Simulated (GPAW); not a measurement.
# Bilayer T-SnS2: surface electronic structure

Wanted: the bands by layer, the work function or ionisation potential, and valence spectra of bilayer T-SnS2. Spin–orbit coupling is left out of the bands unless a step names it.

Calculated with GPAW 26.7.0; DFT, PBEsol, PAW datasets of GPAW, plane waves, scalar-relativistic.

The database entry behind the starting cell differs from later determinations by our own check (c about 0.5 % short), so it need not match the best structure at ambient conditions.

**1. The starting structure**

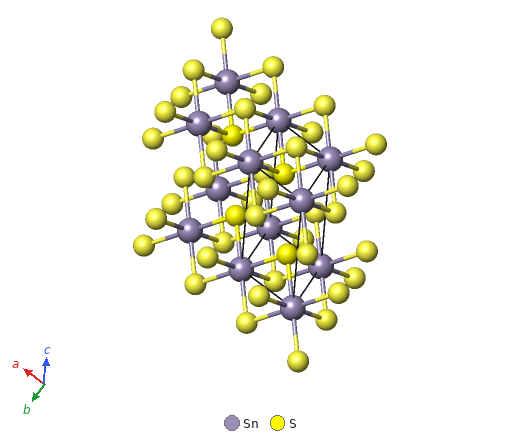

The starting structure, seen from a free direction (tin purple, sulfur yellow). 2×1×1 cells are drawn. Some periodic images of atoms are drawn too.

Structure file:

```xyz
3
Lattice="3.6390 0.0000 0.0000 -1.8195 3.1515 0.0000 0.0000 0.0000 5.8680" Properties=species:S:1:pos:R:3 pbc="T T T"
Sn    0.0000    0.0000    0.0000
S     1.8195    1.0505    4.4010
S     0.0000    2.1010    1.4670
```

**2. The crystal that the slab is cut from**

The crystal itself, as given and without relaxation, is the reference for what the surface changes.

Contents of run.py:

```python
import json
import numpy as np
from ase import Atoms
from ase.parallel import paropen
from gpaw import GPAW, PW, FermiDirac, Mixer, MixerDif, setup_paths

setup_paths.insert(0, '.')
atoms = Atoms(['Sn', 'S', 'S'],
              cell=[[3.639, 0.0, 0.0], [-1.8195, 3.151466, 0.0], [0.0, 0.0, 5.868]],
              scaled_positions=[[0.0, 0.0, 0.0], [0.666667, 0.333333, 0.75], [0.333333, 0.666667, 0.25]],
              pbc=(True, True, True))
params = dict(mode=PW(420),
              xc='PBEsol',
              kpts={'size': (6, 6, 4), 'gamma': True},
              occupations=FermiDirac(0.02),
              nbands=-4,
              maxiter=200,
              txt='gs.txt')
atoms.calc = calc = GPAW(**params)
atoms.get_potential_energy()
ef = calc.get_fermi_level()
nk, ns = len(calc.get_ibz_k_points()), calc.get_number_of_spins()
out = dict(free=atoms.get_potential_energy(force_consistent=True), ef=ef, nel=calc.get_number_of_electrons(), cell=atoms.cell[:], frac=atoms.get_scaled_positions(wrap=False),
           eig=[[calc.get_eigenvalues(k, s) for k in range(nk)] for s in range(ns)], forces=atoms.get_forces(apply_constraint=False))
with paropen('out.json', 'w') as f:
    json.dump(out, f, default=lambda a: a.tolist())
```

Command:

```bash
$ gpaw-setup -f PBEsol Sn > setup.log
$ gpaw-setup -f PBEsol S > setup.log
$ OMP_NUM_THREADS=1 mpirun -n 4 gpaw python run.py > run.log
```

Numbers of over 12 decimals in the logs are rounded to 6 here.

Output:

```text
__  _  _
 | _ |_)|_||  |
 |__||  | ||/\| - 26.7.0

units:  Angstrom and eV
cores:  4
OpenMP: True

Versions:

Paths:

Git-hashes:

OMP_NUM_THREADS: 1

Environment variables:
  GPAW_CPUPY:          False
  GPAW_DEBUG:          False
  GPAW_MPI_BACKEND:    cgpaw
  GPAW_MPI_OPTIONS:    None
  GPAW_NO_C_EXTENSION: False
  GPAW_NO_GPU_MPI:     False
  GPAW_TRACE:          False
  GPAW_USE_GPUS:       False

Input parameters:
  mode=PW(ecut=420.0),
  kpts=MonkhorstPack(size=(6, 6, 4), gamma=True),
  maxiter=200,
  nbands=-4,
  occupations=Occupations(name='fermi-dirac', width=0.02, fixmagmom=False),
  xc=XC(name='PBEsol')

Diagonalizing LCAO Hamiltonian
Converting LCAO to pw mode

            S

         S

       Sn

Atoms  # Å, Bohr magnetons
|   | symbol |         x |        y |        z |    initial magnetic moments |
|---|--------|-----------|----------|----------|-----------------------------|
| 0 |     Sn |  0.000000 | 0.000000 | 0.000000 | ( 0.0000,  0.0000,  0.0000) |
| 1 |      S |  1.819502 | 1.050488 | 4.401000 | ( 0.0000,  0.0000,  0.0000) |
| 2 |      S | -0.000002 | 2.100978 | 1.467000 | ( 0.0000,  0.0000,  0.0000) |

Unit cell  # Å
| periodic |         x |        y |        z |  lengths |     angles |
|----------|-----------|----------|----------|----------|------------|
|      yes |  3.639000 | 0.000000 | 0.000000 | 3.639000 |  90.000000 |
|      yes | -1.819500 | 3.151466 | 0.000000 | 3.639000 |  90.000000 |
|      yes |  0.000000 | 0.000000 | 5.868000 | 5.868000 | 120.000003 |

Number of symmetries: 2
Symmetry operations  # r_c * U_cc + t_c -> r_c
|   | kind |            matrix            |
|---|------|------------------------------|
| 0 |  E   |  1, 0, 0,  0, 1, 0,  0, 0, 1 |
| 1 |  i   | -1, 0, 0,  0,-1, 0,  0, 0,-1 |

BZ-sampling:
  Number of BZ points: 144
  Number of IBZ points: 76

  Monkhorst-Pack size: [6, 6, 4]
  Monkhorst-Pack shift: [0.083333, 0.083333, 0.125]

K-points  # in reciprocal-cell coordinates
|     |                                coordinates |     weight |
|-----|--------------------------------------------|------------|
|   0 | (  0.00000000,   0.00000000,   0.00000000) | 0.00694444 |
|   1 | (  0.00000000,   0.00000000,   0.25000000) | 0.01388889 |
|   2 | (  0.00000000,   0.00000000,   0.50000000) | 0.00694444 |
|   3 | (  0.00000000,   0.16666667,  -0.25000000) | 0.01388889 |
|   4 | (  0.00000000,   0.16666667,   0.00000000) | 0.01388889 |
|   5 | (  0.00000000,   0.16666667,   0.25000000) | 0.01388889 |
|   6 | (  0.00000000,   0.16666667,   0.50000000) | 0.01388889 |
|   7 | (  0.00000000,   0.33333333,  -0.25000000) | 0.01388889 |
|   8 | (  0.00000000,   0.33333333,   0.00000000) | 0.01388889 |
|   9 | (  0.00000000,   0.33333333,   0.25000000) | 0.01388889 |
| ... |                                            |            |
|  75 | (  0.50000000,   0.50000000,   0.50000000) | 0.00694444 |

Plane wave coefficients: 1338
Cutoff: 420.0 eV

Spin-components: 1 (collinear spins)
Bands:           17
Projectors:      16
Spin-degeneracy: 2
Datatype:        complex128

  Storage: CPU
  Wave functions: 27_183_680 bytes (6_795_920 per core)
  Projectors: 36_777_920 bytes (9_194_480 per core)

Parallelization:
  kpt:    4
  domain: 1
  band:   1

Density:
  Valence electrons: 26.0
  Components: 1
  Grid points: [18 18 28]
  Charge: 0.0  # |e|

Potential:
  Grid points: [18 18 28]

species:
  Sn:
    name:    Tin
    Z:       50.0
    valence: 14
    core:    36
    charge:  0.0  # [|e|]
    compensation charges:
      type: gauss
      rc: 0.38  # [Å]
      lmax: 2
    cutoffs:
      filter: 2.23  # [Å]
      core: 2.35  # [Å]
    projectors
    | kind |    occ | energy [eV] | rcut [Å] |
    |------|--------|-------------|----------|
    |   5s |  2.000 |     -10.584 |    1.201 |
    |   5p |  2.000 |      -3.711 |    1.270 |
    |   4d | 10.000 |     -25.798 |    1.185 |
    |    s |        |      16.628 |    1.201 |
    |    p |        |      23.501 |    1.270 |
    |    d |        |       1.413 |    1.185 |

    Using partial waves for Sn as LCAO basis

  S:
    name:    Sulfur
    Z:       16.0
    valence: 6
    core:    10
    charge:  0.0  # [|e|]
    compensation charges:
      type: gauss
      rc: 0.24  # [Å]
      lmax: 2
    cutoffs:
      filter: 1.77  # [Å]
      core: 1.66  # [Å]
    projectors
    | kind |    occ | energy [eV] | rcut [Å] |
    |------|--------|-------------|----------|
    |   3s |  2.000 |     -17.192 |    0.974 |
    |   3p |  4.000 |      -6.978 |    0.979 |
    |    s |        |      10.020 |    0.974 |
    |    p |        |      20.234 |    0.979 |
    |    d |        |       0.000 |    0.900 |

    Using partial waves for S as LCAO basis

Reference energy: -189616.302005  # eV

eigensolver:
  PPCG
  Converge bands: occupied
  niter=2

density mixing:
  MSR1-Mixer
  Pratt-step length: 0.05
  Maximum mixing coefficient: 0.75
  Old densities: 10
  SVD Regularization: 0.005
  Good broyden scale: 1.0
  Trust region scale: 1.0
  Backstep threshold: 4.0
  History deletion threshold: 6.0
  Fourier metric: weight=20.0, sigma=0.015

occupation numbers:
  Fermi-Dirac:
    width: 0.0200  # eV

poisson solver:
  ecut: 3360.0  # eV

xc functional:
  name: PBEsol with 2 nearest neighbor stencil

Initialization done in: 1.081 s

convergence criteria:
- Maximum [total energy] change in last 3 cyles: 0.0005 eV / valence electron
- Maximum integral of absolute [dens]ity change: 0.0001 electrons / valence electron
- Maximum integral of absolute [eigenst]ate change: 4e-08 eV^2 / valence electron
maximum number of iterations: 200

SCF iterations
|iter     |     time |      energy | eigst |  dens |
|---------|----------|-------------|-------|-------|
|iter:   1|       0s |  -14.783078 | +0.17 |       |
|iter:   2|       1s |  -14.707112 | -1.56 | -1.17 |
|iter:   3|       1s |  -14.395900 | -1.56 | -1.21 |
|iter:   4|       1s |  -14.360964 | -2.12 | -1.62 |
|iter:   5|       1s |  -14.359280 | -3.69 | -1.99 |
|iter:   6|       2s |  -14.358696c| -3.82 | -2.39 |
|iter:   7|       2s |  -14.358698c| -5.53 | -3.35 |
|iter:   8|       2s |  -14.358699c| -6.65 | -3.93 |
|iter:   9|       3s |  -14.358699c| -7.66c| -4.49c|

Converged in 9 steps
SCF loop duration: 2.757 s (0.306 s/step)
Energy contributions relative to reference atoms: (reference = -189616.302005)

Energy contributions:
  Kinetic:          21.431214
  Coulomb:         -19.506923
  Zero:              0.052713
  External:          0.000000
  Xc:              -16.335703
  Entropy:          -0.000000
  Spinorbit:         0.000000
  ----------------------------
  Free energy:     -14.358699
  Extrapolated:    -14.358699

dipole moment: (-6.061405, -10.498660, -19.548405)  # |e|*Ang

Fermi level: 5.449
Eigenvalues  # (at kpt = [0.000, 0.000, 0.000])
| band index |      eig [eV] | occ [0-2] |
|------------|---------------|-----------|
|          0 |       -16.169 |     2.000 |
|        ... |               |           |
|          5 |        -9.195 |     2.000 |
|          6 |        -7.073 |     2.000 |
|          7 |        -1.008 |     2.000 |
|          8 |         4.043 |     2.000 |
|          9 |         4.043 |     2.000 |
|         10 |         4.335 |     2.000 |
|         11 |         4.335 |     2.000 |
|         12 |         4.714 |     2.000 |
|         13 |         6.584 |     0.000 |
|         14 |         8.209 |     0.000 |
|         15 |        10.049 |     0.000 |
|         16 |        10.049 |     0.000 |

Gap: 1.380 eV
Transition (v -> c):
  (s=0, k=0, n=12, [0.00, 0.00, 0.00]) -> (s=0, k=12, n=13, [0.00, 0.50, 0.25])
Direct/indirect transitions are different
Direct gap: 1.864 eV
Transition at: (s=0, k=74, n=12, [0.50, 0.50, 0.25])

Forces  # eV/Ang
|        x |        y |        z |
|----------|----------|----------|
|  0.00000 |  0.00000 |  0.00000 |  # Sn   0
| -0.00001 |  0.00000 | -0.06841 |  # S    1
|  0.00001 | -0.00000 |  0.06841 |  # S    2

Force computation time: 0.024  # s
```

The job ended after 5.2 s (4 MPI ranks of AMD EPYC 9R45, shared host; 20 s of CPU time).

A gap read on the k-mesh alone can miss the band edges.

This step gave:

```
free energy       : -14.36 eV
Fermi energy      : 5.449 eV
gap on the k-mesh : 1.380 eV
```

At this level the gap is 1.38 eV on the k-mesh of the self-consistent run, which can miss the band edges.

[end of part 1 of 3]

[Logs are printed without paths, hosts, clocks, repeated set-up lines and the standing remarks that a program may print on its own settings, such as how far it seeks lower states.]

[Hosts, paths, dates, database ids (printed as entryN), source tags and the programs' standing remarks are cut or masked in the printed files.]

[Maps of the electrostatic potential energy from the unnamed code leave out the sawtooth potential of an applied field or a dipole correction, so their vacuum need not be flat; work functions include it.]
